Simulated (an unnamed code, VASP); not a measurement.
## CSeO in two plane-wave programs

Wanted: the spread between two codes on one cell, functional and k mesh. The cell is invented: As first built, before any earlier steps moved the atoms: it takes the CSO structure with some of its atoms replaced by other elements, volume scaled by an estimate. It may not be a known or stable phase. The cell comes out of the VASP series on this material, whose earlier steps may have relaxed, scaled or displaced it; both programs get it as it stands.

Program: the unnamed code. Level of theory: plane waves, with VASP 6.6.1 beside it; band structure at LDA, single point at LDA and band structure at r2SCAN. Results are calculated unless marked as measured.

### 1. The structure

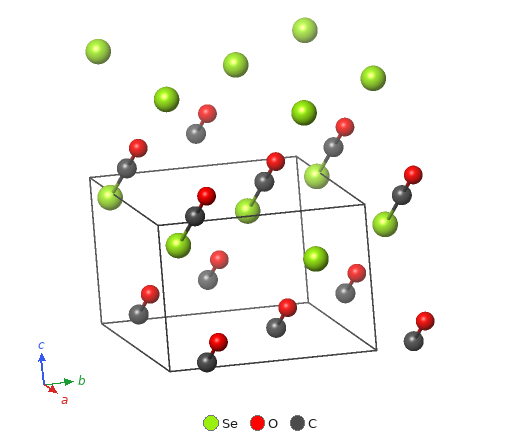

Start, viewed slightly off an axis; selenium green, oxygen red, carbon dark grey. 2×1×2 cells are drawn. This picture shows the conventional cell, with its axes. Bonds to atoms that aren't drawn are left out. Some periodic images of atoms are drawn too.

### 2. The unnamed code: band structure, LDA

The unnamed code runs on its default PAW (the set named soft_2) files.

The same path points are solved in both programs, so levels can be compared one by one.

Contents of input.yaml:

```yaml
crystal:
  lattice:
    - [2.57698897, -2.97859232, 0.0]
    - [2.57698897, 2.97859232, 0.0]
    - [-0.89752144, 0.0, 3.84880575]
  atoms:
    - { symbol: Se, position: [0.291347856, 0.291347856, 0.958394358] }
    - { symbol: O, position: [0.7903195, 0.7903195, 0.460476085] }
    - { symbol: C, position: [0.587099741, 0.587099741, 0.255777557] }
hamiltonian:
  xc: lda
  pseudopotentials: { kind: paw }
kpoints:
  mp_grid: { grid: [7, 7, 7] }
  band_path:
    path:
      - [0.0, 0.0, 0.0]
      - [-0.05811, -0.05811, 0.07553]
      - [-0.17432, -0.17432, 0.2266]
      - [-0.3777, -0.3777, 0.49097]
      - [-0.44844, -0.44844, 0.55384]
      - [-0.47791, -0.47791, 0.52431]
      - [-0.49896, -0.49896, 0.50321]
      - [-0.49944, -0.49944, 0.50171]
      - [-0.49993, -0.49993, 0.50021]
      - [-0.49943, -0.50057, 0.5]
      - [-0.49843, -0.50157, 0.5]
      - [0.46467, -0.46467, -0.5]
      - [0.23233, -0.23233, -0.5]
      - [0.0, 0.0, -0.5]
      - [-0.12422, -0.12422, -0.45674]
      - [-0.29813, -0.29813, -0.39617]
      - [-0.38977, -0.38977, -0.25461]
      - [-0.44969, -0.44969, 0.14999]
      - [-0.50104, -0.50104, 0.49679]
      - [0.39792, -0.60208, 0.39553]
      - [0.42739, -0.57261, 0.42506]
      - [0.44864, -0.55136, 0.3468]
      - [0.4786, -0.5214, 0.1445]
      - [0.5, -0.5, 0.0]
      - [0.26667, -0.26667, 0.0]
      - [0.03333, -0.03333, 0.0]
      - [0.0, -0.13333, 0.13333]
      - [0.0, -0.36667, 0.36667]
      - [0.0, -0.46667, 0.0]
      - [0.0, -0.23333, 0.0]
      - [0.0, 0.0, 0.0]
    npoints: 1
scf:
  occupations: { method: fermi_dirac, width: 0.05 }
  n_extra_bands: 7
output:
  forces: true
  stress: true
  eigenvalues: true
```

On the command line:

```sh
$ dft run input.yaml --threads 2 --pin off --max-ram 4608MiB --backend cpu --events-out ev --progress --plain --runs-dir out
```

Numbers of over 12 decimals in the logs are rounded to 6 here.

The log of the run:

```text
scf.n_extra_bands = 7 over 13 filled bands (N_el = 26.0): the run solves 20 bands
Engine: dft, aarch64-unknown-linux-gnu
Pseudopotentials: kind: paw
Pseudopotential: Se, paw, valence charge 16, recommended cutoff 420 eV (normal), Se.paw
Pseudopotential: O, paw, valence charge 6, recommended cutoff 420 eV (normal), O.paw
Pseudopotential: C, paw, valence charge 4, recommended cutoff 420 eV (normal), C.paw
Functional definition: SPW92
  exchange = slater_x
  correlation = pw_c
Crystal: 3 atoms, lattice volume = 59.085 Å³
Basis set: ecut = 420 eV, 1153 PW (Γ)
Bands: 20, of which v1, the nominal top of the filled ones, is band 13 counted from 1 (12 counted from 0)
Symmetry: 2 space group operations
Space group: Cm (ITA 8), of the structure as read, at distance tolerance 3.9e-5 Å
k-points: 100 of 343 (time reversal used)
Non-local potential: Se, projectors of the file, l = 0: 2, l = 1: 2, l = 2: 3, l = 3: 1
Non-local potential: O, projectors of the file, l = 0: 2, l = 1: 2, l = 2: 1
Non-local potential: C, projectors of the file, l = 0: 2, l = 1: 2, l = 2: 1
PAW form: soft (Blöchl's): semilocal exchange-correlation on the pseudo side does not see the compensation charge
PAW frozen core: Se, regenerated for the run's functional, and the local potential with it (the file was generated under x = pbe(κ = 0.804, μ = 0.219515), c = pbe(β = 0.066725))
PAW frozen core: O, regenerated for the run's functional, and the local potential with it (the file was generated under x = pbe(κ = 0.804, μ = 0.219515), c = pbe(β = 0.066725))
PAW frozen core: C, regenerated for the run's functional, and the local potential with it (the file was generated under x = pbe(κ = 0.804, μ = 0.219515), c = pbe(β = 0.066725))
PAW one-centre angular grid: Se, 590 points (default); XC on 64 Gauss nodes
PAW one-centre angular grid: O, 110 points (default); XC on 64 Gauss nodes
PAW one-centre angular grid: C, 110 points (default); XC on 64 Gauss nodes
Initial density: superposition of atomic densities (neutral atoms: chi_scale 0, normalization atom), corrected by the library's trained network
Initial wavefunctions: pseudopotential atomic-orbital guess
Functional: x = slater, c = lda
SCF iter   1: F=—  HF=-6179.479008 eV  |F-HF|=—  |Δ(HF+E_count)|=         —  Δρ=1.17e-2  dr2=1.01e-1  ethr=1.77e-3  ⟨swp⟩=6.1  Hψ=10714  notcnv=0
preconditioner: auto → none  [insulator: Δε(μ)=3.501 eV  Ē_g=13.408 eV  σ=0.050 eV  W_gap=1.00  n_scr=12 (ndim 8)  ℏωp=18.1 eV  f_vac=0.099  D(μ)=0.00/eV (n_scr^D=0)  ε∞_Penn≈2.8]
SCF iter   2: F=—  HF=-6179.479004 eV  |F-HF|=—  |Δ(HF+E_count)|=   4.22e-6  Δρ=1.12e-2  dr2=1.00e-1  ethr=3.87e-4  ⟨swp⟩=2.6  Hψ=3977  notcnv=0  defer=205
SCF iter   3: F=—  HF=-6179.457363 eV  |F-HF|=—  |Δ(HF+E_count)|=   2.16e-2  Δρ=2.40e-3  dr2=1.86e-3  ethr=3.85e-4  ⟨swp⟩=2.6  Hψ=2847  notcnv=0  defer=205
SCF iter   4: F=—  HF=-6179.457076 eV  |F-HF|=—  |Δ(HF+E_count)|=   2.87e-4  Δρ=1.07e-3  dr2=6.09e-4  ethr=7.14e-6  ⟨swp⟩=2.1  Hψ=3036  notcnv=0  defer=205
SCF iter   5: F=—  HF=-6179.456940 eV  |F-HF|=—  |Δ(HF+E_count)|=   1.36e-4  Δρ=2.89e-4  dr2=4.02e-5  ethr=2.34e-6  ⟨swp⟩=2.0  Hψ=2425  notcnv=0  defer=205
SCF iter   6: F=—  HF=-6179.456932 eV  |F-HF|=—  |Δ(HF+E_count)|=   7.52e-6  Δρ=5.60e-5  dr2=1.18e-6  ethr=1.55e-7  ⟨swp⟩=2.2  Hψ=2380  notcnv=0  defer=205
SCF iter   7: F=-6179.456932 eV  HF=-6179.456932 eV  |F-HF|=7.92e-9  |Δ(HF+E_count)|=   2.14e-7  Δρ=9.29e-6  dr2=2.39e-8  ethr=3.85e-10  ⟨swp⟩=8.2  Hψ=9764  notcnv=0
SCF 1 converged in 7 iterations: F = -6179.456932 eV  dr2 = 2.39e-8
  greatest PAW one-centre occupation: 1.000 electrons in one spin orbital (limit 2), on the Se atom at site 0 (counted from 0), in its partial waves of l = 2
NSCF: frozen V_eff on 31 k-points
SCF converged after 7 iterations
Free energy (F): -6179.456932 eV
Harris-Foulkes:  -6179.456932 eV  (|F-HF|=7.92e-9)
Internal energy: -6179.456932 eV  (E = F + TS)
E sigma→0 (E₀):  -6179.456932 eV
Fermi energy:    3.997842 eV
--- Per-component energies (eV) ---
  E_band       = -528.047413
  E_kinetic    = 375.983745
  E_local      = -3418.746882  (includes V_loc(G=0)·N_el)
  E_nonlocal   = -508.658435
  E_hartree    = 1549.622659
  E_xc         = -218.964271
  E_vxc        = -244.667128  (∫ρ·V_xc dr)
  E_paw        = -2066.066848  (= ΣΔE_a)
  E_vpaw       = 168.789321  (= ΣTr[D̂ρ^β])
  E_aug_tail   = 0.001818  (compensation charges beyond the density's cutoff)
  E_ewald      = -1895.005834
  E_core_change = 2.377116  (= ΣΔE_core)
  E_smearing   = -0.000000  (= −TS)
  E_closure    = -0.000000  (closes the sum)
  Σ components = -6179.456932   (vs F -6179.456932, Δ=0.00e0)
--- Forces (eV/Å), atoms counted from 1 ---
  atom   1  Se     0.08545566     0.00000000     0.08234958
  atom   2  O     -0.61777068     0.00000000    -0.56950509
  atom   3  C      0.53232981    -0.00000000     0.48716703
  max |Σ_I F_I| component: 1.48e-5 eV/Å
--- Stress (GPa, compression-positive) ---
       -1.519430       0.000000      -1.503176
        0.000000       0.147623       0.000000
       -1.503176       0.000000      -1.257632
  P = ⅓ Tr σ = -0.8765 GPa (-8.765 kbar)
--- Band table (eV; the first three rows and the last of 100) ---
  k-point 0: bands = [... 9 lower, -2.7530, -2.0581, 2.0082, 2.0127, 5.7275, 5.7478, 6.8765, 10.1963, ... 3 higher]
  k-point 1: bands = [... 9 lower, -2.7557, -2.2331, 1.7528, 2.0639, 5.8014, 5.9469, 7.4063, 10.1828, ... 3 higher]
  k-point 2: bands = [... 9 lower, -2.7622, -2.5949, 1.3117, 2.1820, 5.9269, 6.4496, 8.5065, 10.2191, ... 3 higher]
  k-point 99: bands = [... 9 lower, -3.3064, -3.2210, 0.8090, 0.8995, 7.1100, 7.1924, 8.3031, 11.1917, ... 3 higher]
```

It took 6.3 s on 2 threads of Arm Neoverse V2, shared host; peak memory 0.56 GiB; 12 s of CPU time.

In the SCF lines HF is the Harris–Foulkes energy and dr2 the Hartree energy of the density residual, in eV; the loop may stop once dr2 is under the threshold and the program's other checks hold. Hψ counts applications of the Hamiltonian.

### 3. VASP: band structure, LDA

The same cell, functional (in two slightly different forms), mesh and smearing now go to VASP, with its own data sets and cutoff.

Lines of VASP's logs that name or quote its potential files are left out.

Contents of INCAR:

```
SYSTEM = CSeO
PREC = Accurate
ENCUT = 520
EDIFF = 1E-06
NELM = 100
ISMEAR = -1
SIGMA = 0.05
LREAL = .FALSE.
ALGO = Normal
GGA = CA
NBANDS = 21
LORBIT = 11
LWAVE = .FALSE.
LCHARG = .FALSE.
```

Contents of POSCAR:

```
CSeO
1.0
    2.5769889700     -2.9785923200      0.0000000000
    2.5769889700      2.9785923200      0.0000000000
   -0.8975214400      0.0000000000      3.8488057500
Se O C
1 1 1
Direct
    0.2913478560      0.2913478560      0.9583943580
    0.7903195000      0.7903195000      0.4604760850
    0.5870997410      0.5870997410      0.2557775570
```

Contents of KPOINTS:

```
Automatic mesh
0
Gamma
7 7 7
0 0 0
```

Contents of KPOINTS_OPT:

```
Line mode
16
Line-mode
Reciprocal
  0.00000000   0.00000000   0.00000000 GAMMA
 -0.43580573  -0.43580573   0.56650115 Y

 -0.43580573  -0.43580573   0.56650115 Y
 -0.49895511  -0.49895511   0.50321242 F

 -0.49895511  -0.49895511   0.50321242 F
 -0.50000000  -0.50000000   0.50000000 L

 -0.50000000  -0.50000000   0.50000000 L
 -0.49785805  -0.50214195   0.50000000 I

  0.49785805  -0.49785805  -0.50000000 I1
  0.00000000   0.00000000  -0.50000000 Z

  0.00000000   0.00000000  -0.50000000 Z
 -0.37265635  -0.37265635  -0.37021013 H

 -0.37265635  -0.37265635  -0.37021013 H
 -0.50104489  -0.50104489   0.49678758 F1

  0.37265635  -0.62734365   0.37021013 H1
  0.43580573  -0.56419427   0.43349885 Y1

  0.43580573  -0.56419427   0.43349885 Y1
  0.50000000  -0.50000000   0.00000000 X

  0.50000000  -0.50000000   0.00000000 X
  0.00000000   0.00000000   0.00000000 GAMMA

  0.00000000   0.00000000   0.00000000 GAMMA
  0.00000000  -0.50000000   0.50000000 N

  0.00000000  -0.50000000   0.00000000 M
  0.00000000   0.00000000   0.00000000 GAMMA
```

Potentials, in the order of the species: Se, O and C (LDA family, release 64).

On the command line:

```sh
$ mpirun -np 1 vasp_std
```

The log of the run:

```text
[banner, memory and clock lines left out]
running    1 mpi-ranks, on    1 nodes
 distrk:  each k-point on    1 cores,    1 groups
 distr:  one band on    1 cores,    1 groups

 POSCAR found type information on POSCAR SeO C
 POSCAR found :  3 types and       3 ions
 LDA part: xc-table for (Slater(with rela. corr.)+CA(PZ))
 , standard interpolation
 POSCAR, INCAR and KPOINTS ok, starting setup
 FFT: planning ... GRIDC
 FFT: planning ... GRID_SOFT
 FFT: planning ... GRID
 WAVECAR not read
 entering main loop
       N       E                     dE             d eps       ncg     rms          rms(c)
DAV:   1     0.615342152250E+02    0.61534E+02   -0.69253E+03  4200   0.657E+02
DAV:   2    -0.174598937039E+02   -0.78994E+02   -0.74242E+02  5357   0.155E+02
DAV:   3    -0.215036919004E+02   -0.40438E+01   -0.39976E+01  5187   0.335E+01
DAV:   4    -0.215319203527E+02   -0.28228E-01   -0.28220E-01  4939   0.333E+00
DAV:   5    -0.215321405359E+02   -0.22018E-03   -0.22018E-03  5210   0.288E-01    0.101E+01
DAV:   6    -0.205604628050E+02    0.97168E+00   -0.16856E+00  4693   0.119E+01    0.519E+00
DAV:   7    -0.203987235238E+02    0.16174E+00   -0.21905E-01  4740   0.405E+00    0.322E+00
DAV:   8    -0.203633399321E+02    0.35384E-01   -0.92673E-02  5055   0.164E+00    0.633E-01
DAV:   9    -0.203609592768E+02    0.23807E-02   -0.38480E-03  5048   0.480E-01    0.199E-01
DAV:  10    -0.203607252552E+02    0.23402E-03   -0.10109E-03  4995   0.170E-01    0.597E-02
DAV:  11    -0.203607074092E+02    0.17846E-04   -0.88713E-05  4950   0.703E-02    0.172E-02
DAV:  12    -0.203607098440E+02   -0.24348E-05   -0.11107E-05  5095   0.192E-02    0.665E-03
DAV:  13    -0.203607103932E+02   -0.54926E-06   -0.10027E-06  4126   0.656E-03
   1 F= -.20360710E+02 E0= -.20360710E+02  d E =-.483562E-10
 Start KPOINTS_OPT (optional k-point list driver)
k-point batch [1-100\192]
       N       E                     dE             ncg
DAV:   1    -0.516314843535E+04   -0.58894E+05     4200
DAV:   2    -0.123347182923E+05   -0.71716E+04     5472
DAV:   3    -0.126834757426E+05   -0.34876E+03     5232
DAV:   4    -0.126856726161E+05   -0.21969E+01     5007
DAV:   5    -0.126856895836E+05   -0.16967E-01     5058
DAV:   6    -0.126856897791E+05   -0.19556E-03     5272
DAV:   7    -0.126856897816E+05   -0.24972E-05     4256
DAV:   8    -0.126856897819E+05   -0.23767E-06     3282
k-point batch [101-192\192]
       N       E                     dE             ncg
DAV:   1     0.523958816939E+03   -0.42696E+05     3864
DAV:   2    -0.645896693026E+04   -0.69829E+04     4980
DAV:   3    -0.681805815751E+04   -0.35909E+03     4796
DAV:   4    -0.682049449146E+04   -0.24363E+01     4528
DAV:   5    -0.682051471648E+04   -0.20225E-01     4734
DAV:   6    -0.682051496880E+04   -0.25232E-03     5067
DAV:   7    -0.682051497238E+04   -0.35799E-05     3977
DAV:   8    -0.682051497266E+04   -0.28287E-06     3112
```

OUTCAR, selected parts (step 3):

```text
ion  position               nearest neighbor table
   1  0.291  0.291  0.958-   3 1.70
   2  0.790  0.790  0.460-   3 1.17
   3  0.587  0.587  0.256-   2 1.17   1 1.70

  LATTYP: Found a base centered monoclinic cell.
 ALAT       =     5.1539779400
 B/A-ratio  =     1.1558420912
 C/A-ratio  =     0.7667997767
 COS(beta)  =    -0.2271016548

 Subroutine GETGRP returns: Found  2 space group operations
 (whereof  2 operations were pure point group operations)

The static configuration has the point symmetry C_1h.

 Found    100 irreducible k-points:

   k-points           NKPTS =    100   k-points in BZ     NKDIM =    100   number of bands    NBANDS=     21

   dimension x,y,z NGX =    30 NGY =   30 NGZ =   30
   dimension x,y,z NGXF=    60 NGYF=   60 NGZF=   60

   ENCUT  =  520.0 eV  38.22 Ry    6.18 a.u.   7.32  7.32  7.35*2*pi/ulx,y,z

   NELECT =      16.0000    total number of electrons

 k-points in reciprocal lattice and weights: Automatic mesh
   0.00000000  0.00000000  0.00000000       0.003
   0.14285714  0.00000000  0.00000000       0.012
   0.28571429  0.00000000  0.00000000       0.012
   0.42857143  0.00000000  0.00000000       0.012
   0.14285714  0.14285714  0.00000000       0.006
   0.28571429  0.14285714  0.00000000       0.012
   0.42857143  0.14285714  0.00000000       0.012
  -0.42857143  0.14285714 -0.00000000       0.012
  -0.28571429  0.14285714 -0.00000000       0.012
[...]
-0.14285714 -0.28571429  0.42857143       0.012
  -0.14285714 -0.14285714  0.42857143       0.006

 average (electrostatic) potential at core
       1 -63.5425       2 -77.6255       3 -60.7415

 E-fermi :   0.8053

 k-point     1 :       0.0000    0.0000    0.0000
  band No.  band energies     occupation
    ...
      4      -5.2895      2.00000
      5      -5.2876      2.00000
      6      -4.5382      2.00000
      7      -0.5200      2.00000
      8      -0.5153      2.00000
      9       3.2011      0.00000
     10       3.2215      0.00000
     11       4.3506      0.00000
     12       7.6699      0.00000
     13      10.9733      0.00000
    ...

 k-point     2 :       0.1429    0.0000    0.0000
  band No.  band energies     occupation
    ...
      4      -5.3902      2.00000
      5      -5.2913      2.00000
      6      -4.7140      2.00000
      7      -0.7785      2.00000
      8      -0.4681      2.00000
      9       3.2622      0.00000
     10       3.4352      0.00000
     11       4.8851      0.00000
     12       7.6559      0.00000
     13      10.5325      0.00000
    ...

 k-point     3 :       0.2857    0.0000    0.0000
  band No.  band energies     occupation
    ...
      4      -5.6874      2.00000
      5      -5.2963      2.00000
      6      -5.0859      2.00000
      7      -1.2308      2.00000
      8      -0.3510      2.00000
      9       3.3942      0.00000
     10       3.9391      0.00000
     11       5.9790      0.00000
     12       7.7006      0.00000
     13       9.7195      0.00000
    ...

  Total        0.0172334      0.0134080      0.0101675      0.0000000      0.0000000      0.0098938
  in kB        0.4673078      0.3635763      0.2757065      0.0000000      0.0000000      0.2682835
  external PRESSURE =       0.3688635 kB  Pullay stress =       0.0000000 kB

  energy-cutoff  :      520.00
  volume of cell :       59.09
      direct lattice vectors                 reciprocal lattice vectors
     2.576988970 -2.978592320  0.000000000     0.194024889 -0.167864530  0.045245593
     2.576988970  2.978592320  0.000000000     0.194024889  0.167864530  0.045245593
    -0.897521440  0.000000000  3.848805750     0.000000000  0.000000000  0.259820855

 POSITION                                       TOTAL-FORCE (eV/Angst)
 -----------------------------------------------------------------------------------
      0.64142      0.00000      3.68867         0.003534      0.000000      0.007636
      3.66000      0.00000      1.77228         0.002430      0.000000     -0.003404
      2.79633      0.00000      0.98444        -0.005964      0.000000     -0.004231
 -----------------------------------------------------------------------------------
    total drift:                               -0.000574      0.000000      0.000068

  FREE ENERGIE OF THE ION-ELECTRON SYSTEM (eV)
  ---------------------------------------------------
  free  energy   TOTEN  =       -20.3607103932 eV

  energy  without entropy=      -20.3607103932  energy(sigma->0) =      -20.36071039

 total charge
# of ion       s       p       d       tot
------------------------------------------
    1        1.491   2.344   0.084   3.919
    2        1.595   3.529   0.000   5.124
    3        0.912   1.652   0.000   2.564
--------------------------------------------------
tot          3.998   7.525   0.084  11.608

[... 3 further parts left out ...]
```

The run ends at a pressure of 0.04 GPa, with forces up to 0.0084 eV/Å.

### 4. Comparison

Known differences besides the PAW data sets themselves: the two LDA forms differ slightly; the data sets hold 26 valence electrons in the unnamed code (default PAW (the set named soft_2) files) and 16 in VASP; the cutoff is 420 eV in the unnamed code and 520 eV in VASP; the unnamed code makes its cores anew for this functional, VASP keeps those of its LDA data sets. Total energies have different zeros and are not compared.

Compared:

```
                     quantity  unnamed  VASP  difference
               pressure (GPa)   -0.88   0.04       -0.91
gap over the path points (eV)   3.403  3.402      +0.001
```

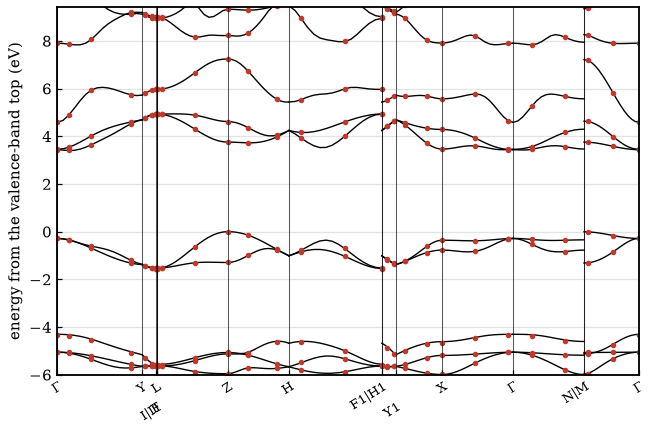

Bands from VASP (lines) and levels from the unnamed code (dots). Dots without a line are higher empty bands that the VASP plot leaves out.

Levels at points of the path, from each program's valence-band top (eV; 4 filled, then empty):

```
k (reciprocal lattice)                                 unnamed                                    VASP
     0.000 0.000 0.000  -5.05 -4.35 -0.29 -0.28 3.43 3.45 4.58  -5.05 -4.31 -0.29 -0.28 3.43 3.45 4.58
   -0.058 -0.058 0.076  -5.07 -4.37 -0.35 -0.34 3.40 3.54 4.88  -5.07 -4.33 -0.35 -0.34 3.40 3.54 4.89
   -0.174 -0.174 0.227  -5.20 -4.55 -0.69 -0.61 3.65 4.01 5.93  -5.21 -4.51 -0.69 -0.61 3.64 4.01 5.94
   -0.378 -0.378 0.491  -5.56 -5.08 -1.32 -1.20 4.53 4.60 5.74  -5.57 -5.04 -1.32 -1.21 4.53 4.60 5.74
   -0.448 -0.448 0.554  -5.64 -5.32 -1.44 -1.42 4.77 4.77 5.80  -5.65 -5.28 -1.44 -1.43 4.77 4.77 5.80
   -0.478 -0.478 0.524  -5.63 -5.53 -1.53 -1.51 4.89 4.90 5.93  -5.64 -5.50 -1.53 -1.51 4.90 4.90 5.93
   -0.499 -0.499 0.503  -5.63 -5.59 -1.55 -1.53 4.93 4.93 5.96  -5.63 -5.57 -1.55 -1.53 4.93 4.94 5.96
   -0.499 -0.499 0.502  -5.63 -5.59 -1.55 -1.53 4.93 4.93 5.96  -5.63 -5.57 -1.55 -1.53 4.93 4.94 5.96
   -0.500 -0.500 0.500  -5.63 -5.59 -1.55 -1.53 4.93 4.93 5.96  -5.63 -5.57 -1.55 -1.53 4.93 4.94 5.97
   -0.499 -0.501 0.500  -5.63 -5.59 -1.55 -1.53 4.93 4.93 5.96  -5.63 -5.57 -1.55 -1.53 4.93 4.94 5.97
```

At this near-relaxed geometry the largest component of a force difference is 620 meV/Å. Among the levels compared (up to four filled and three empty ones at each point), filled levels agree within 47 meV and empty ones within 4 meV. The unnamed code's pressure holds a Pulay correction of 0.43 GPa; VASP's holds none.

### 5. What moves the difference

The difference is large enough to ask for its cause, so further runs change the set-up of one program at a time, as the table lists.

```
                                                           run  r.m.s. force difference (meV/Å)
                                                      as above                              372
cores kept as stored, as VASP does, whose cores stay as stored                              354
                      unnamed's larger PAW set (cutoff 900 eV)                              327
                   norm-conserving potentials (cutoff 1170 eV)                              352
```

Wall times of the further runs, in the table's order: the unnamed code 6.8 s, the unnamed code 24 s and the unnamed code 26 s, on 2 threads of Arm Neoverse V2, shared host.

[end of part 1 of 2]

[Lines on the potential files, build, host, timing and source positions are cut from VASP's logs without a mark.]

[Logs are printed without paths, hosts, clocks, repeated set-up lines and the standing remarks that a program may print on its own settings, such as how far it seeks lower states.]

[Hosts, paths, dates, database ids (printed as entryN), source tags and the programs' standing remarks are cut or masked in the printed files.]
